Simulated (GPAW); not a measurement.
# Near-edge structure at the As K edge of As on a P site in NbPS, part 2 of 3

Aim: near-edge spectra at the defect, next to it and farther off in As on a P site in NbPS.

GPAW 26.7.0; X-ray absorption from dipole matrix elements to empty bands, plane-wave PAW LDA.

So far. Step 3 (Ground state of the crystal): The mesh shows no gap, so the system is treated as a metal and the core electron is put at the Fermi level (neutral cell).

### 5. Spectrum with XCH, As atom 17

The holes are 6.6 Å apart. In GPAW the data set carries the hole's charge, so charge=0 means a charged cell and charge=-1 a neutral one. The excited electron is kept in the cell, where it fills the lowest empty states and screens the hole. After the field has converged, empty bands are computed with the density fixed and the dipole matrix elements are summed.

The absorber has 1 P at 2.31 Å, 1 P at 2.51 Å and 4 Nb at 2.64 Å (6-fold; the defect atom itself).

Input file xas.py:

```python
import numpy as np
from ase import Atoms
from ase.parallel import parprint, paropen
from gpaw import GPAW, PW, FermiDirac, Mixer, MixerDif, setup_paths
from gpaw.test import gen
setup_paths.insert(0, '.')
gen('As', name='fch1s', xcname='LDA', corehole=(1, 0, 1), write_xml=True)
from gpaw.mpi import world
world.barrier()

atoms = Atoms('Nb8S8AsP7',
    cell=[[1.719, 2.3625, 5.94],
     [-6.876, 0, 0],
     [-1.719, -7.0875, 5.94]],
    scaled_positions=[[0.4389365, 0.1550697, 0.8121103],
     [0.9349097, 0.4096436, 0.3167719],
     [0.4390824, 0.6586235, 0.8114366],
     [0.935535, 0.8997031, 0.3165202],
     [0.5592277, 0.8376263, 0.1882476],
     [0.064349, 0.0928548, 0.6856598],
     [0.5579044, 0.3471756, 0.1890517],
     [0.0641046, 0.596249, 0.6862044],
     [0.3194678, 0.0515825, 0.1078028],
     [0.8187376, 0.3028114, 0.6080747],
     [0.3153435, 0.5528392, 0.1063914],
     [0.8182269, 0.8019409, 0.6071257],
     [0.1780631, 0.1969027, 0.3936996],
     [0.6802012, 0.4478313, 0.8940921],
     [0.1824085, 0.696816, 0.3948979],
     [0.6816566, 0.9463516, 0.8937638],
     [0.8851779, 0.1923173, 0.1157401],
     [0.3823567, 0.4407547, 0.6185496],
     [0.8795207, 0.689504, 0.1212217],
     [0.3814398, 0.9406514, 0.6195491],
     [0.1190395, 0.8099779, 0.8802547],
     [0.6177663, 0.0592316, 0.3812401],
     [0.1286506, 0.3143953, 0.8705649],
     [0.6180469, 0.5592172, 0.3808866]],
    pbc=True)
atoms.calc = calc = GPAW(legacy_gpaw=True, mode=PW(400), xc='LDA', setups={16: 'fch1s'},
    kpts={'size': (3, 2, 2), 'gamma': True}, occupations=FermiDirac(0.1),
    charge=-1, mixer=Mixer(0.1, 5, 50), maxiter=150,
    convergence={'density': 0.0001}, txt='scf.txt')
energy = atoms.get_potential_energy() + calc.get_reference_energy()
ef = calc.get_fermi_level()
out = dict(energy=energy, fermi=ef, forces=atoms.get_forces().tolist())
parprint(f'all-electron energy {energy:.4f} eV, Fermi level {ef:.4f} eV')
ev = np.array([[calc.get_eigenvalues(k, s) for k in range(len(calc.get_ibz_k_points()))] for s in range(calc.get_number_of_spins())])
out['homo'], out['lumo'], out['counts'] = ev[ev < ef].max(), ev[ev > ef].min(), sorted(set((ev < ef).sum((0, 2)).tolist()))
out['filled'] = (ev[:, 0] < ef).sum(1).tolist()

from ase.units import Ha
from gpaw.xas import dipole_matrix_elements
nb = int(calc.get_number_of_electrons() / 2) + 221
top, nb = nb, nb + 8 + nb // 12
nscf = calc.fixed_density(kpts={'size': (3, 3, 2), 'gamma': True}, nbands=nb,
    convergence={'bands': top, 'eigenstates': 1e-5}, maxiter=60, txt='nscf.txt')
cell = atoms.cell.array
ops = [cell.T @ U.T @ np.linalg.inv(cell.T) for U in nscf.wfs.kd.symmetry.op_scc]
E = np.arange(-6, 28, 0.1)
fwhm = np.interp(E, [4, 25], [2.14, 3.5])
Y, X, zero, highest = 0, 0, 1e9, 1e9
for spin in range(nscf.get_number_of_spins()):
    wfs = nscf.wfs
    A = dipole_matrix_elements(wfs.setups[16])
    eps = np.zeros((wfs.kd.nibzkpts, nb))
    d = np.zeros((3, A.shape[1], wfs.kd.nibzkpts, nb), complex)
    for kpt in wfs.kpt_u:
        if kpt.s == spin and 16 in kpt.P_ani:
            eps[kpt.k] = kpt.eps_n * Ha
            d[:, :, kpt.k] = (kpt.weight * wfs.nspins / 2) ** 0.5 * np.inner(A, kpt.P_ani[16])
    world.sum(eps)
    world.sum(d)
    T = np.einsum('amkn,bmkn->abkn', d, d.conj()).real
    T = sum(np.einsum('ai,ijkn,bj->abkn', R, T, R) for R in ops) / len(ops)
    empty = eps > ef
    zero, highest = min(zero, eps[empty].min()), min(highest, eps[:, top - 1].min())
    lines = [(eps, T, empty)] if spin == 0 else lines + [(eps, T, empty)]
for eps, T, empty in lines:
    f = np.einsum('aakn->akn', T).reshape(3, -1)
    x = eps.ravel() - zero
    w = np.interp(x, E, fwhm) / 2.35482
    g = np.exp(-0.5 * ((E[:, None] - x) / w) ** 2) / (w * (2 * np.pi) ** 0.5)
    Y = Y + (f * empty.ravel()) @ g.T
    X = X + (f * ~empty.ravel()) @ g.T
out.update(E=E.round(2).tolist(), xas=Y.tolist(), xes=X.tolist(), zero=zero, valid=highest - zero, nk=len(eps), nb=nb)
for i in range(0, len(E), 10):
    parprint(f'{E[i]:7.2f}', *(f'{v:10.3e}' for v in Y[:, i]))
import json
with paropen('out.json', 'w') as f:
    json.dump(out, f)
```

Command:

```sh
> OMP_NUM_THREADS=1 mpirun -n 4 gpaw python xas.py
```

Numbers of over 12 decimals in the logs are rounded to 6 here.

The program printed:

```text
Input parameters:
  charge: -1
  convergence: {density: 0.0001}
  kpts: {gamma: True,
         size: (3, 2, 2)}
  maxiter: 150
  mixer: {backend: pulay,
          beta: 0.1,
          method: separate,
          nmaxold: 5,
          weight: 50}
  mode: {ecut: 400.0,
         name: pw}
  occupations: {fixmagmom: False,
                name: fermi-dirac,
                width: 0.1}
  setups: {16: fch1s}

Initialize ...

[... PAW data sets ...]

Reference energy: -1031398.833758  # eV

Spin-paired calculation

[... convergence settings ...]
Symmetries present (total): 1
  [... symmetry matrices ...]

12 k-points: 3 x 2 x 2 Monkhorst-Pack grid + [0.000000,1/4,1/4]
8 k-points in the irreducible part of the Brillouin zone
       k-points in crystal coordinates                weights
   0:     0.00000000    0.00000000    0.00000000          1/12
   1:     0.00000000    0.00000000    0.50000000          1/12
   2:     0.00000000    0.50000000    0.00000000          1/12
   3:     0.00000000    0.50000000    0.50000000          1/12
   4:     0.33333333    0.00000000    0.00000000          2/12
   5:     0.33333333    0.00000000    0.50000000          2/12
   6:     0.33333333    0.50000000    0.00000000          2/12
   7:     0.33333333    0.50000000    0.50000000          2/12

Wave functions: Plane wave expansion
  Cutoff energy: 400.000 eV
  Number of coefficients (min, max): 7006, 7043
  Pulay-stress correction: 0.000000 eV/Ang^3 (de/decut=0.000000)
  Using FFTW library
  Wavefunction extrapolation:
    Improved wavefunction reuse through dual PAW basis

Occupation numbers: Fermi-Dirac:
  width: 0.1000  # eV

Eigensolver
   Davidson(niter=2)

Densities:
  Coarse grid: 32*32*45 grid
  Fine grid: 64*64*90 grid
  Total Charge: 0.000000

Density mixing:
  Method: separate
  Backend: pulay
  Linear mixing parameter: 0.1
  old densities: 5
  Width of damping distribution: 1.1
  Damping of long wavelength oscillations: 50

[... Hamiltonian set-up ...]
Number of atoms: 24
Number of atomic orbitals: 168
Number of bands in calculation: 120
Number of valence electrons: 193
Bands to converge: occupied

... initialized

Initializing position-dependent things.

Density initialized from atomic densities
Creating initial wave functions:
  120 bands from LCAO basis set

        S     SNS     S Nb
                    P        As
                   P       P
            Nb Nb    Nb Nb
         P       P
       P        P
            NbS    S Nb     S

Atomic positions and initial magnetic moments

Positions:
   0 Nb    -1.707745   -4.718844    7.431218    ( 0.0000,  0.0000,  0.0000)
   1 Nb    -1.754131   -0.036397    7.434989    ( 0.0000,  0.0000,  0.0000)
   2 Nb    -5.168772   -4.713725    7.428083    ( 0.0000,  0.0000,  0.0000)
   3 Nb    -5.122272   -0.033135    7.437208    ( 0.0000,  0.0000,  0.0000)
   4 Nb    -5.121804   -0.013029    4.440003    ( 0.0000,  0.0000,  0.0000)
   5 Nb    -1.706503   -4.707589    4.455052    ( 0.0000,  0.0000,  0.0000)
   6 Nb    -1.753122   -0.021855    4.436919    ( 0.0000,  0.0000,  0.0000)
[...]
21 P     -0.000688   -1.242566    5.934098    ( 0.0000,  0.0000,  0.0000)
  22 P     -3.437133   -5.866192    5.935340    ( 0.0000,  0.0000,  0.0000)
  23 P     -3.437499   -1.239398    5.933665    ( 0.0000,  0.0000,  0.0000)

Unit cell:
           periodic     x           y           z      points  spacing
  1. axis:    yes    1.719000    2.362500    5.940000    32     0.1897
  2. axis:    yes   -6.876000    0.000000    0.000000    32     0.2001
  3. axis:    yes   -1.719000   -7.087500    5.940000    45     0.1951

  Lengths:   6.619665   6.876000   9.405914
  Angles:   79.469590  75.504981 105.051123

Effective grid spacing dv^(1/3) = 0.2031

iter:   1  -227.744737
iter:   2  -215.903076   -0.57  -1.01
iter:   3  -210.002086   -0.63  -1.11
iter:   4  -209.078741   -0.98  -1.26
iter:   5  -208.794560   -1.95  -1.36
iter:   6  -208.512447   -1.50  -1.48
iter:   7  -208.427108   -2.76  -1.89
iter:   8  -208.393708   -3.17  -2.02
iter:   9  -208.376954c  -3.01  -2.19
iter:  10  -208.370764c  -3.31  -2.44
iter:  11  -208.369970c  -4.34  -2.94
iter:  12  -208.369604c  -4.36  -2.98
iter:  13  -208.368629c  -4.70  -3.03
iter:  14  -208.368534c  -5.20  -3.43
iter:  15  -208.368561c  -5.76  -3.44
iter:  16  -208.368372c  -5.76  -3.59
iter:  17  -208.368347c  -6.51  -3.76
iter:  18  -208.368343c  -6.54  -3.92
iter:  19  -208.368336c  -7.48c -4.23c

Converged after 19 iterations.

Dipole moment: (2.367069, 1.777172, 0.949172) |e|*Ang

Energy contributions relative to reference atoms: (reference = -1031398.833758)

Kinetic:       +117.088861
Potential:     -145.900953
External:        +0.000000
XC:            -178.339802
Entropy (-ST):   -0.561204
Local:           -0.935841
SIC:             +0.000000
--------------------------
Free energy:   -208.648938
Extrapolated:  -208.368336

Showing only first 2 kpts
 Kpt  Band  Eigenvalues  Occupancy
  0    94      9.88797    1.98651
  0    95     10.41170    0.87799
  0    96     10.46034    0.64964
  0    97     10.46298    0.63815

  1    94     10.07162    1.91825
  1    95     10.32715    1.29144
  1    96     10.36035    1.13335
[...]
Fermi level: 10.38717

No gap
No difference between direct/indirect transitions

Forces in eV/Ang:
  0 Nb    0.01078   -0.04992   -0.01402
  1 Nb   -0.23031   -0.07619    0.03561
  2 Nb   -0.03052   -0.01230   -0.08272
  3 Nb    0.21016   -0.09094    0.10155
  4 Nb    0.23288    0.01201   -0.02247
  5 Nb    0.02005    0.02347    0.02703
  6 Nb   -0.22460   -0.00800   -0.10381
[...]
21 P     0.00854   -0.35664   -0.00366
 22 P    -0.00126    1.00120    0.01975
 23 P     0.00016    0.18683    0.00149
Scalar-relativistic atomic LDA calculation for As (Arsenic, Z=33)
Core hole in 1s state (1s occupation: 1.0)
600 radial gridpoints.
|------------------------------------------------|
|------------------------------------------------|
[... the atom generator's iteration count ...]

Energy contributions:
-------------------------
Kinetic:    +1848.221203
XC:           -71.222916
Potential:  -3597.180510
-------------------------
Total:      -1820.182222

state      eigenvalue         ekin         rmax
-----------------------------------------------
1s^1.0 :  -444.459913   558.285946        0.030
2s^2.0 :   -58.180552   111.436223        0.167
2p^6.0 :   -52.176827   110.075392        0.132
3s^2.0 :    -8.028461    26.279806        0.509
3p^6.0 :    -5.986494    24.168502        0.501
3d^10.0:    -2.371475    19.328099        0.450
4s^2.0 :    -0.979366     3.858684        1.503
4p^3.0 :    -0.574271     2.680492        1.743
-----------------------------------------------
(units: Bohr and Hartree)

Generating PAW setup
Kinetic energy of the core from tauc = 1852.031774
Cutoffs:
rc(s)=2.000
rc(p)=2.000
rc(d)=2.000
rc(vbar)=1.800
rc(comp)=2.000
rc(nct)=2.000

Kinetic energy of the core states: 1832.462358
Charge: 1.0
Core electrons: 27.0
Valence electrons: 5.0
Pseudo-core charge: 0.757500
Shape function alpha=2.500
Pseudo-electron charge 6.380557
state    eigenvalue         norm
--------------------------------
4s(2) :    -0.979366     1.263349
*s    :     0.020634
4p(3) :    -0.574271     1.032119
*p    :     0.425729
*d    :     0.000000
--------------------------------

Diagonalizing with gridspacing h=0.050

state   all-electron     PAW
-------------------------------
4s:      -0.979366    -0.979786
4p:      -0.574271    -0.574667
*d:                   -0.129500
*f:                   -0.019130
-------------------------------
all-electron energy -1031607.2021 eV, Fermi level 10.3872 eV
[...]
25.00  9.827e-08  8.990e-08  9.483e-08
  26.00  1.036e-07  8.632e-08  9.711e-08
  27.00  1.094e-07  8.514e-08  9.955e-08
```

Wall time 6.2 min (4 MPI ranks of Arm Neoverse V1, shared host); peak memory 0.58 GiB; 25 min of CPU time.

The As K spectrum, As atom 17, excited-electron core hole (neutral cell) (energy from the lowest empty level; intensity scaled to a mean of 1 over the first 20 eV):

```
E (eV)  isotropic  ε ∥ x  ε ∥ y  ε ∥ z
  -2.0       0.01   0.01   0.02   0.01
  -0.5       0.26   0.19   0.31   0.28
   1.0       1.01   0.80   1.09   1.13
   2.5       1.69   1.62   1.76   1.69
   4.0       1.51   1.46   1.78   1.28
   5.5       0.93   0.81   1.42   0.55
   7.0       0.99   0.68   1.74   0.54
   8.5       1.00   0.87   1.27   0.86
  10.0       0.99   1.12   0.72   1.13
  11.5       0.94   1.06   0.58   1.17
  13.0       0.83   0.96   0.53   0.99
  14.5       0.75   0.82   0.63   0.81
  16.0       0.77   0.81   0.78   0.71
  17.5       0.81   0.74   0.98   0.71
  19.0       0.88   0.74   1.11   0.81
  20.5       0.88   0.76   1.01   0.87
  22.0       0.83   0.79   0.86   0.83
  23.5       0.81   0.82   0.81   0.80
  25.0       0.81   0.84   0.77   0.81
```

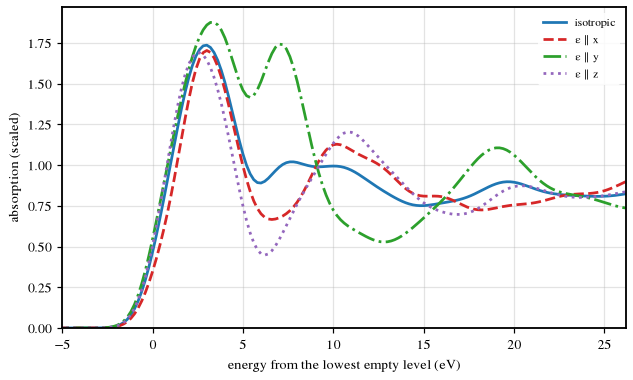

The As K edge, As atom 17, excited-electron core hole (neutral cell): main maxima at 3.0, 7.8 and 19.6 eV.

Main maxima below 25 eV (height): 3.0 eV (1.74), 7.8 eV (1.02) and 19.6 eV (0.90). A K edge sees empty p states on the absorber.

The energy difference (zero at 11881 eV) isn't read as a photon energy: for so heavy an absorber the terms left out (the hole's spin, the functional's error) amount to tens of eV or more.

### 6. Cell without a hole, the energy reference

The absorbing element, whose data set is made anew, changes for the next run, so it gets a reference energy of its own.

Input file scf.py:

```python
import numpy as np
from ase import Atoms
from ase.parallel import parprint, paropen
from gpaw import GPAW, PW, FermiDirac, Mixer, MixerDif, setup_paths
from gpaw.test import gen
setup_paths.insert(0, '.')
gen('P', name='nch1s', xcname='LDA', corehole=(1, 0, 0), write_xml=True)
from gpaw.mpi import world
world.barrier()

atoms = Atoms('Nb8S8AsP7',
    cell=[[1.719, 2.3625, 5.94],
     [-6.876, 0, 0],
     [-1.719, -7.0875, 5.94]],
    scaled_positions=[[0.4389365, 0.1550697, 0.8121103],
     [0.9349097, 0.4096436, 0.3167719],
     [0.4390824, 0.6586235, 0.8114366],
     [0.935535, 0.8997031, 0.3165202],
     [0.5592277, 0.8376263, 0.1882476],
     [0.064349, 0.0928548, 0.6856598],
     [0.5579044, 0.3471756, 0.1890517],
     [0.0641046, 0.596249, 0.6862044],
     [0.3194678, 0.0515825, 0.1078028],
     [0.8187376, 0.3028114, 0.6080747],
     [0.3153435, 0.5528392, 0.1063914],
     [0.8182269, 0.8019409, 0.6071257],
     [0.1780631, 0.1969027, 0.3936996],
     [0.6802012, 0.4478313, 0.8940921],
     [0.1824085, 0.696816, 0.3948979],
     [0.6816566, 0.9463516, 0.8937638],
     [0.8851779, 0.1923173, 0.1157401],
     [0.3823567, 0.4407547, 0.6185496],
     [0.8795207, 0.689504, 0.1212217],
     [0.3814398, 0.9406514, 0.6195491],
     [0.1190395, 0.8099779, 0.8802547],
     [0.6177663, 0.0592316, 0.3812401],
     [0.1286506, 0.3143953, 0.8705649],
     [0.6180469, 0.5592172, 0.3808866]],
    pbc=True)
atoms.calc = calc = GPAW(legacy_gpaw=True, mode=PW(400), xc='LDA', setups={22: 'nch1s'},
    kpts={'size': (3, 2, 2), 'gamma': True}, occupations=FermiDirac(0.1),
    charge=0, mixer=Mixer(0.1, 5, 50), maxiter=150,
    convergence={'density': 0.0001}, txt='scf.txt')
energy = atoms.get_potential_energy() + calc.get_reference_energy()
ef = calc.get_fermi_level()
out = dict(energy=energy, fermi=ef, forces=atoms.get_forces().tolist())
parprint(f'all-electron energy {energy:.4f} eV, Fermi level {ef:.4f} eV')
ev = np.array([[calc.get_eigenvalues(k, s) for k in range(len(calc.get_ibz_k_points()))] for s in range(calc.get_number_of_spins())])
out['homo'], out['lumo'], out['counts'] = ev[ev < ef].max(), ev[ev > ef].min(), sorted(set((ev < ef).sum((0, 2)).tolist()))
out['filled'] = (ev[:, 0] < ef).sum(1).tolist()
import json
with paropen('out.json', 'w') as f:
    json.dump(out, f)
```

Command:

```sh
> OMP_NUM_THREADS=1 mpirun -n 4 gpaw python scf.py
```

The program printed:

```text
Input parameters:
  convergence: {density: 0.0001}
  kpts: {gamma: True,
         size: (3, 2, 2)}
  maxiter: 150
  mixer: {backend: pulay,
          beta: 0.1,
          method: separate,
          nmaxold: 5,
          weight: 50}
  mode: {ecut: 400.0,
         name: pw}
  occupations: {fixmagmom: False,
                name: fermi-dirac,
                width: 0.1}
  setups: {22: nch1s}

Initialize ...

[...]
3s(2) :    -0.515028     1.126397
*s    :     0.484972
3p(3) :    -0.205646     1.006802
*p    :     0.794354
*d    :     0.000000
--------------------------------

Diagonalizing with gridspacing h=0.050

state   all-electron     PAW
-------------------------------
3s:      -0.515028    -0.515337
3p:      -0.205646    -0.205904
*d:                    0.038554
*f:                    0.072541
-------------------------------
all-electron energy -1043487.9851 eV, Fermi level 10.3350 eV
[key lines of the parts left out:]
Converged after 21 iterations.
Dipole moment: (2.093246, 1.476524, 0.623858) |e|*Ang
Free energy:   -199.166271
Fermi level: 10.33504
```

Wall time 81 s (4 MPI ranks); peak memory 0.41 GiB.

Reference energy: -1043487.985 eV with the cores included.

(Continued in part 3 of 3.)

[Banner, clock and machine lines of the logs are left out without a mark of their own.]

[Logs are printed without paths, hosts, clocks, repeated set-up lines and the standing remarks that a program may print on its own settings, such as how far it seeks lower states.]

[Hosts, paths, dates, database ids (printed as entryN), source tags and the programs' standing remarks are cut or masked in the printed files.]

[Lists of maxima count a maximum above −3 eV only where it reaches 4 % of the highest in the window and stands out from its surroundings by 2 % of it (1.5 % where it reaches 55 %); shoulders and weaker maxima are passed over, and of the rest the first, up to two pre-edge ones and the few strongest are named.]
